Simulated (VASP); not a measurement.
# Vibrational modes of TaP

TaP in the tetragonal space group I4₁md, with a = 3.336 Å and c = 11.424 Å. The arrows show how the atoms move in one of the vibrations at the zone centre; half a period later all arrows turn round. Modes computed with PBE in VASP (10 × 10 × 10 k-points), at the computed lattice constants.

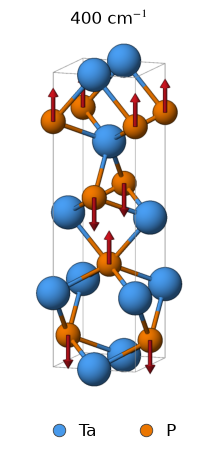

The mode at 400 cm⁻¹: only P atoms move.

Measured cost: 7.1 min on 8 MPI ranks of Intel Xeon Platinum 8375C at 2.90GHz (Ice Lake), shared host (VASP, DFPT phonons, PBE, TaP, 4 atoms, k-mesh 10×10×10, cutoff 450 eV).
